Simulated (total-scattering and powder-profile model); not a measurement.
# How small crystallites broaden the lines of MnCoSb

MnCoSb, tetragonal, space group P4/nmm (No. 129); a = 4.046 Å and c = 6.012 Å (computed by DFT). The lines were simulated for Cu Kα₁ and Kα₂ radiation with everything equal but the crystallites: large ones, ones of 30 nm and 12 nm, and ones with a microstrain of 0.1 %. The left panel shows the shape that the simulation gives one line, without its neighbours; the right one shows the widths of all lines. All widths are those of the Kα₁ line alone; the Kα₂ line beside it widens the peak that is measured.

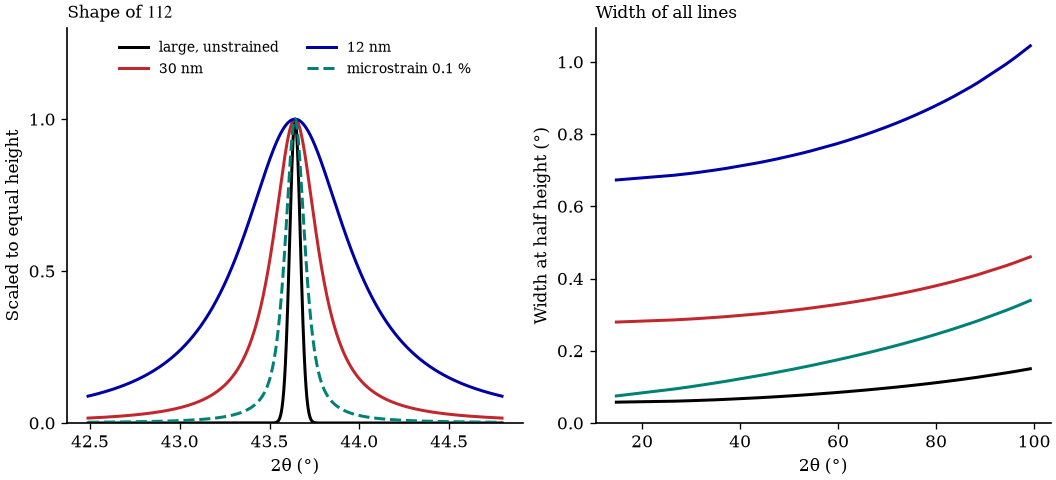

(112) at 43.6° is 0.070° wide for large, unstrained crystallites, which is the instrument's share, and 0.721° for crystallites of 12 nm. Scherrer's formula D = 0.9λ/(β cos θ), with the difference of 0.651° as β, gives 13.2 nm against the 12 nm put in; the two widths don't simply add, since the instrument's part is Gaussian and that of the size Lorentzian. Microstrain, a spread of the lattice constants, broadens lines by 4ε tan θ and so acts most at high angles (0.075° to 0.339° wide over this range at 0.1 %), while the size broadens them by 1/cos θ, nearly evenly at low angles. That difference tells the two apart. The structure is taken as given: this run doesn't tell whether it is the form that the compound takes at room conditions.
